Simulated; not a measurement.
## Geometry relaxation, with input and output: Ir3F (part 1 of 2)

The run: geometry relaxation of Ir3F (slab, 4 atoms in the cell). Method and program: DFT PBE, scalar-relativistic, plane waves, PAW, PAW set soft_1, no spin polarisation.

The structure derives from an entry of the Crystallography Open Database. The input holds or restrains some coordinates. Forces given for the steps count only the free coordinates. Figures and captions count atoms from 1; the log counts them from 0 in places.

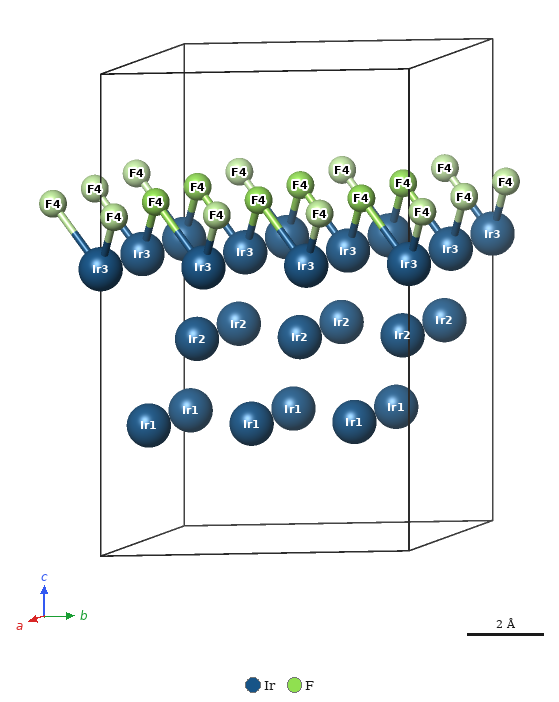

**Figure 1.** The structure as given in the input (ball-and-stick view of the 2 × 3 repeat of the cell, with the vacuum cut short, seen slightly off an axis; neighbours outside the cell are drawn fainter; atoms are numbered from 1 in the order of the input). An atom can appear more than once, as a periodic image.

Input file:
```yaml
crystal:
  lattice:
    - [2.7367600872, 0.0, 0.0]
    - [-1.3683800436, 2.3701037596, 0.0]
    - [0.0, 0.0, 19.8425800097]
  atoms:
    - { symbol: Ir, position: [0.6666666667, 0.3333333333, 0.2015866887] }
    - { symbol: Ir, position: [0.3333333333, 0.6666666667, 0.3110139943] }
    - { symbol: Ir, position: [0.0, 0.0, 0.4204382699] }
    - { symbol: F, position: [0.5, 0.3333333333, 0.5002490867] }
basis:
  ecutwfc: 420
kpoints:
  mp_grid: { grid: [12, 12, 1] }
hamiltonian:
  xc: pbe
  pseudopotentials: { kind: paw, paw: { folder: soft_1 } }
scf:
  occupations: { method: gaussian, width: 0.1 }
output:
  forces: true
  eigenvalues: true
relax:
  adjacent_minimum: "off"
  f_tol: 0.025
  max_steps: 16
  constraints: [{ sites: [0, 1, 2] }, { sites: [3], fix: xy }]
efield:
  axis: 3
  dipole_correction: true
  ramp_width: 0.04
```

Hardware: 1 thread of Arm Neoverse V2, 24 GiB of memory available, shared host.

Launched with:
```bash
dft run input.yaml --threads 1 --pin off --max-ram 3072MiB --backend cpu --events-out ev --progress --plain --runs-dir out
```

What the program printed:
```
Engine: dft, aarch64-unknown-linux-gnu
Pseudopotentials: kind: paw
Pseudopotential: Ir, paw, valence charge 17, recommended cutoff 420 eV (normal), [file]
Pseudopotential: F, paw, valence charge 7, recommended cutoff 420 eV (normal), [file]
Functional definition: PBE
  parameter kappa = 0.804
  parameter beta = 0.06672455060314922
  exchange = pbe_x(kappa = kappa, mu = beta*pi^2/3)
  correlation = pbe_c(beta = beta)
Crystal: 4 atoms, lattice volume = 128.707 Å³
Basis set: ecut = 420 eV, 2521 PW (Γ), exchange–correlation on 40×40×270 points (8 copies of the dense FFT grid, shifted against one another)
Bands: 35, of which v1, the nominal top of the filled ones, is band 29 counted from 1 (28 counted from 0)
Symmetry: 1 space group operations
Space group: P1 (ITA 1), of the structure as read, at distance tolerance 5.0e-5 Å
k-points: 74 of 144 (time reversal used)
Non-local potential: Ir, projectors of the file, l = 0: 3, l = 1: 2, l = 2: 2, l = 3: 1
Non-local potential: F, projectors of the file, l = 0: 2, l = 1: 2, l = 2: 1
PAW form: soft (Blöchl's): semilocal exchange-correlation on the pseudo side does not see the compensation charge
PAW one-centre angular grid: Ir, 590 points (default); XC on 64 Gauss nodes
PAW one-centre angular grid: F, 110 points (default); XC on 64 Gauss nodes
Initial density: superposition of atomic densities (neutral atoms: chi_scale 0, normalization atom)
Initial wavefunctions: pseudopotential atomic-orbital guess
Functional: x = pbe(κ = 0.804, μ = 0.2195149727645171), c = pbe(β = 0.06672455060314922)
SCF iter   1: F=—  HF=-36616.753516 eV  |F-HF|=—  |Δ(HF+E_count)|=         —  Δρ=5.42e-2  dr2=4.54e0  ethr=3.10e-3  p=0.000 e·Å  D=3.41e-8 V/Å  ΔV_dip=-0.00 eV  dr2_dipole=2.13e-2  V_vac-E_F(+/−)=6.39/6.39 eV  ⟨swp⟩=8.6  Hψ=12621  notcnv=0
efield: sawtooth ramp at fractional position 0.8309 (placed from the atoms, in the widest stretch of the axis that holds none; the zero of the levels goes with the place), width 0.0400; the density the first Hamiltonian is built on has a dipole p = 0.000 e·Å; the dipole correction subtracts the counter field D = 3.41e-8 V/Å, which shifts the + side's vacuum level by -0.00 eV against the − side's; the planar-averaged density in the ramp window peaks in size at 9.6e-7 e/Å³
preconditioner: auto → LDOS  [metal: Δε(μ)=0.015 eV  Ē_g=8.452 eV  σ=0.100 eV  W_gap=0.09  n_scr=14 (ndim 8)  ℏωp=19.1 eV  f_vac=0.553  D(μ)=3.62/eV (n_scr^D=14)  β→1.0]
SCF iter   2: F=—  HF=-36616.497049 eV  |F-HF|=—  |Δ(HF+E_count)|=   2.56e-1  Δρ=3.61e-2  dr2=2.75e0  ethr=3.10e-3  p=-0.038 e·Å  D=-5.31e-2 V/Å  ΔV_dip=1.05 eV  dr2_dipole=1.42e-1  V_vac-E_F(+/−)=6.22/5.17 eV  ⟨swp⟩=3.0  Hψ=7000  notcnv=0  defer=59
SCF iter   3: F=—  HF=-36615.912022 eV  |F-HF|=—  |Δ(HF+E_count)|=   5.85e-1  Δρ=1.26e-2  dr2=2.86e-1  ethr=3.10e-3  p=-0.035 e·Å  D=-4.98e-2 V/Å  ΔV_dip=0.99 eV  dr2_dipole=3.49e-2  V_vac-E_F(+/−)=6.65/5.66 eV  ⟨swp⟩=3.8  Hψ=5714  notcnv=0  defer=59
SCF iter   4: F=—  HF=-36615.856085 eV  |F-HF|=—  |Δ(HF+E_count)|=   5.59e-2  Δρ=4.49e-3  dr2=3.66e-2  ethr=4.93e-4  p=-0.056 e·Å  D=-7.93e-2 V/Å  ΔV_dip=1.57 eV  dr2_dipole=7.73e-4  V_vac-E_F(+/−)=6.99/5.42 eV  ⟨swp⟩=2.8  Hψ=4608  notcnv=0  defer=58
SCF iter   5: F=—  HF=-36615.853546 eV  |F-HF|=—  |Δ(HF+E_count)|=   2.54e-3  Δρ=1.20e-3  dr2=6.98e-3  ethr=6.32e-5  p=-0.064 e·Å  D=-8.96e-2 V/Å  ΔV_dip=1.78 eV  dr2_dipole=1.12e-3  V_vac-E_F(+/−)=7.13/5.35 eV  ⟨swp⟩=2.0  Hψ=3835  notcnv=0  defer=58
SCF iter   6: F=—  HF=-36615.853681 eV  |F-HF|=—  |Δ(HF+E_count)|=   1.35e-4  Δρ=5.88e-4  dr2=8.94e-4  ethr=1.20e-5  p=-0.065 e·Å  D=-9.17e-2 V/Å  ΔV_dip=1.82 eV  dr2_dipole=9.66e-5  V_vac-E_F(+/−)=7.17/5.35 eV  ⟨swp⟩=1.5  Hψ=2867  notcnv=0  defer=58
SCF iter   7: F=—  HF=-36615.853746 eV  |F-HF|=—  |Δ(HF+E_count)|=   6.51e-5  Δρ=9.98e-5  dr2=3.13e-5  ethr=1.54e-6  p=-0.066 e·Å  D=-9.21e-2 V/Å  ΔV_dip=1.83 eV  dr2_dipole=4.63e-6  V_vac-E_F(+/−)=7.18/5.35 eV  ⟨swp⟩=2.0  Hψ=3510  notcnv=0  defer=58
SCF iter   8: F=-36615.853748 eV  HF=-36615.853752 eV  |F-HF|=4.04e-6  |Δ(HF+E_count)|=   5.39e-6  Δρ=3.58e-5  dr2=5.01e-6  ethr=2.69e-8  p=-0.066 e·Å  D=-9.22e-2 V/Å  ΔV_dip=1.83 eV  dr2_dipole=4.36e-7  V_vac-E_F(+/−)=7.18/5.35 eV  ⟨swp⟩=13.8  Hψ=13872  notcnv=0
SCF 1 converged in 8 iterations: F = -36615.853748 eV  dr2 = 5.01e-6
  greatest PAW one-centre occupation: 1.000 electrons in one spin orbital (limit 2), on the Ir atom at site 1 (counted from 0), in its partial waves of l = 0
relax step   1: F+E_penalty+E_count = -36615.85374776 eV  Δ(F+E_penalty+E_count) = +0.000e0 eV  max|allowed force component| = 1.851e0 eV/Å  Δτ_max = 0.0000 Å  (8 SCF iters, dr2 threshold 1.56e-5 eV, accepted)
Initial density: handed on by an earlier stage of this run
Initial wavefunctions: those handed on with the density
iter 1 solved again at ethr=1.53e-3 eV; its pass at ethr=3.10e-3 eV (dr2=8.86e-1 eV) is discarded
SCF iter   1: F=—  HF=-36615.989286 eV  |F-HF|=—  |Δ(HF+E_count)|=         —  Δρ=1.10e-2  dr2=9.14e-1  ethr=1.53e-3  p=-0.066 e·Å  D=-9.22e-2 V/Å  ΔV_dip=1.83 eV  dr2_dipole=4.23e-1  V_vac-E_F(+/−)=7.24/5.41 eV  ⟨swp⟩=1.2  Hψ=8967  notcnv=0  defer=44
efield: sawtooth ramp at fractional position 0.8309 (handed on by an earlier solve), width 0.0400; the density the first Hamiltonian is built on has a dipole p = -0.066 e·Å; the dipole correction subtracts the counter field D = -9.22e-2 V/Å, which shifts the + side's vacuum level by +1.83 eV against the − side's; the planar-averaged density in the ramp window peaks in size at 3.2e-6 e/Å³
preconditioner: auto → LDOS  [metal: Δε(μ)=0.011 eV  Ē_g=7.849 eV  σ=0.100 eV  W_gap=0.06  n_scr=14 (ndim 8)  ℏωp=19.1 eV  f_vac=0.554  D(μ)=3.33/eV (n_scr^D=12)  β→1.0]
SCF iter   2: F=—  HF=-36615.962863 eV  |F-HF|=—  |Δ(HF+E_count)|=   2.64e-2  Δρ=6.63e-3  dr2=2.54e-1  ethr=1.53e-3  p=-0.098 e·Å  D=-1.38e-1 V/Å  ΔV_dip=2.73 eV  dr2_dipole=8.96e-2  V_vac-E_F(+/−)=8.08/5.35 eV  ⟨swp⟩=2.4  Hψ=3449  notcnv=0  defer=44
SCF iter   3: F=—  HF=-36615.954755 eV  |F-HF|=—  |Δ(HF+E_count)|=   8.11e-3  Δρ=1.28e-3  dr2=1.11e-2  ethr=4.38e-4  p=-0.089 e·Å  D=-1.25e-1 V/Å  ΔV_dip=2.49 eV  dr2_dipole=3.94e-3  V_vac-E_F(+/−)=7.82/5.34 eV  ⟨swp⟩=1.9  Hψ=4165  notcnv=0  defer=44
SCF iter   4: F=—  HF=-36615.954261 eV  |F-HF|=—  |Δ(HF+E_count)|=   4.94e-4  Δρ=7.57e-4  dr2=1.44e-3  ethr=1.92e-5  p=-0.093 e·Å  D=-1.30e-1 V/Å  ΔV_dip=2.58 eV  dr2_dipole=2.18e-5  V_vac-E_F(+/−)=7.92/5.34 eV  ⟨swp⟩=1.9  Hψ=3404  notcnv=0  defer=44
SCF iter   5: F=—  HF=-36615.954244 eV  |F-HF|=—  |Δ(HF+E_count)|=   1.67e-5  Δρ=2.44e-4  dr2=2.76e-4  ethr=2.49e-6  p=-0.094 e·Å  D=-1.32e-1 V/Å  ΔV_dip=2.62 eV  dr2_dipole=4.68e-5  V_vac-E_F(+/−)=7.95/5.33 eV  ⟨swp⟩=2.2  Hψ=3543  notcnv=0  defer=44
SCF iter   6: F=-36615.954256 eV  HF=-36615.954267 eV  |F-HF|=1.14e-5  |Δ(HF+E_count)|=   2.28e-5  Δρ=9.01e-5  dr2=1.84e-5  ethr=1.72e-7  p=-0.094 e·Å  D=-1.32e-1 V/Å  ΔV_dip=2.62 eV  dr2_dipole=2.79e-7  V_vac-E_F(+/−)=7.95/5.33 eV  ⟨swp⟩=10.9  Hψ=13857  notcnv=0
SCF 2 converged in 6 iterations: F = -36615.954256 eV  dr2 = 1.84e-5
relax step   2: F+E_penalty+E_count = -36615.95425586 eV  Δ(F+E_penalty+E_count) = -1.005e-1 eV  max|allowed force component| = 1.899e-1 eV/Å  Δτ_max = 0.1024 Å  (6 SCF iters, dr2 threshold 1.00e-4 eV, accepted)
SCF iter   1: F=—  HF=-36615.956147 eV  |F-HF|=—  |Δ(HF+E_count)|=         —  Δρ=1.48e-3  dr2=1.39e-2  ethr=2.81e-4  p=-0.094 e·Å  D=-1.32e-1 V/Å  ΔV_dip=2.62 eV  dr2_dipole=6.50e-3  V_vac-E_F(+/−)=7.96/5.34 eV  ⟨swp⟩=2.0  Hψ=3935  notcnv=0  defer=39
efield: sawtooth ramp at fractional position 0.8309 (handed on by an earlier solve), width 0.0400; the density the first Hamiltonian is built on has a dipole p = -0.094 e·Å; the dipole correction subtracts the counter field D = -1.32e-1 V/Å, which shifts the + side's vacuum level by +2.62 eV against the − side's; the planar-averaged density in the ramp window peaks in size at 1.4e-6 e/Å³
preconditioner: auto → LDOS  [metal: Δε(μ)=0.020 eV  Ē_g=7.748 eV  σ=0.100 eV  W_gap=0.11  n_scr=14 (ndim 8)  ℏωp=19.1 eV  f_vac=0.553  D(μ)=3.99/eV (n_scr^D=14)  β→1.0]
SCF iter   2: F=—  HF=-36615.955738 eV  |F-HF|=—  |Δ(HF+E_count)|=   4.09e-4  Δρ=8.55e-4  dr2=1.74e-3  ethr=2.39e-5  p=-0.098 e·Å  D=-1.37e-1 V/Å  ΔV_dip=2.73 eV  dr2_dipole=4.63e-4  V_vac-E_F(+/−)=8.06/5.33 eV  ⟨swp⟩=2.0  Hψ=3648  notcnv=0  defer=43
SCF iter   3: F=—  HF=-36615.955575 eV  |F-HF|=—  |Δ(HF+E_count)|=   1.63e-4  Δρ=1.37e-4  dr2=1.11e-4  ethr=3.01e-6  p=-0.097 e·Å  D=-1.36e-1 V/Å  ΔV_dip=2.70 eV  dr2_dipole=3.32e-5  V_vac-E_F(+/−)=8.03/5.33 eV  ⟨swp⟩=2.0  Hψ=3780  notcnv=0  defer=43
SCF iter   4: F=—  HF=-36615.955590 eV  |F-HF|=—  |Δ(HF+E_count)|=   1.46e-5  Δρ=7.78e-5  dr2=1.58e-5  ethr=1.92e-7  p=-0.097 e·Å  D=-1.36e-1 V/Å  ΔV_dip=2.71 eV  dr2_dipole=2.46e-7  V_vac-E_F(+/−)=8.04/5.33 eV  ⟨swp⟩=2.1  Hψ=3225  notcnv=0  defer=43
SCF iter   5: F=-36615.955594 eV  HF=-36615.955594 eV  |F-HF|=3.55e-7  |Δ(HF+E_count)|=   4.42e-6  Δρ=3.18e-5  dr2=1.72e-6  ethr=3.88e-9  p=-0.097 e·Å  D=-1.37e-1 V/Å  ΔV_dip=2.71 eV  dr2_dipole=9.03e-8  V_vac-E_F(+/−)=8.04/5.33 eV  ⟨swp⟩=11.8  Hψ=13467  notcnv=0
SCF 3 converged in 5 iterations: F = -36615.955594 eV  dr2 = 1.72e-6
relax step   3: F+E_penalty+E_count = -36615.95559359 eV  Δ(F+E_penalty+E_count) = -1.338e-3 eV  max|allowed force component| = 4.299e-3 eV/Å  Δτ_max = 0.0137 Å  (5 SCF iters, dr2 threshold 2.25e-6 eV, accepted)
iter 1 solved again at ethr=2.94e-9 eV; its pass at ethr=3.10e-3 eV (dr2=1.71e-6 eV) is discarded
SCF iter   1: F=—  HF=-36615.955630 eV  |F-HF|=—  |Δ(HF+E_count)|=         —  Δρ=3.17e-5  dr2=1.71e-6  ethr=2.94e-9  p=-0.097 e·Å  D=-1.37e-1 V/Å  ΔV_dip=2.71 eV  dr2_dipole=8.64e-8  V_vac-E_F(+/−)=8.04/5.33 eV  ⟨swp⟩=1.0  Hψ=6956  notcnv=0
efield: sawtooth ramp at fractional position 0.8309 (handed on by an earlier solve), width 0.0400; the density the first Hamiltonian is built on has a dipole p = -0.097 e·Å; the dipole correction subtracts the counter field D = -1.37e-1 V/Å, which shifts the + side's vacuum level by +2.71 eV against the − side's; the planar-averaged density in the ramp window peaks in size at 8.7e-7 e/Å³
preconditioner: auto → LDOS  [metal: Δε(μ)=0.018 eV  Ē_g=7.739 eV  σ=0.100 eV  W_gap=0.10  n_scr=14 (ndim 8)  ℏωp=19.1 eV  f_vac=0.553  D(μ)=4.07/eV (n_scr^D=14)  β→1.0]
SCF iter   2: F=—  HF=-36615.955595 eV  |F-HF|=—  |Δ(HF+E_count)|=   3.49e-5  Δρ=2.61e-5  dr2=2.83e-6  ethr=2.94e-9  p=-0.097 e·Å  D=-1.37e-1 V/Å  ΔV_dip=2.71 eV  dr2_dipole=1.44e-7  V_vac-E_F(+/−)=8.04/5.33 eV  ⟨swp⟩=2.8  Hψ=5364  notcnv=0
SCF iter   3: F=-36615.955595 eV  HF=-36615.955595 eV  |F-HF|=6.71e-8  |Δ(HF+E_count)|=   1.53e-7  Δρ=5.74e-6  dr2=8.83e-8  ethr=1.72e-10  p=-0.097 e·Å  D=-1.37e-1 V/Å  ΔV_dip=2.71 eV  dr2_dipole=1.46e-9  V_vac-E_F(+/−)=8.04/5.33 eV  ⟨swp⟩=6.4  Hψ=13396  notcnv=0
SCF 4 converged in 3 iterations: F = -36615.955595 eV  dr2 = 8.83e-8
relax step   4: F+E_penalty+E_count = -36615.95559484 eV  Δ(F+E_penalty+E_count) = -1.245e-6 eV  max|allowed force component| = 4.644e-3 eV/Å  Δτ_max = 0.0000 Å  (3 SCF iters, accepted)
```
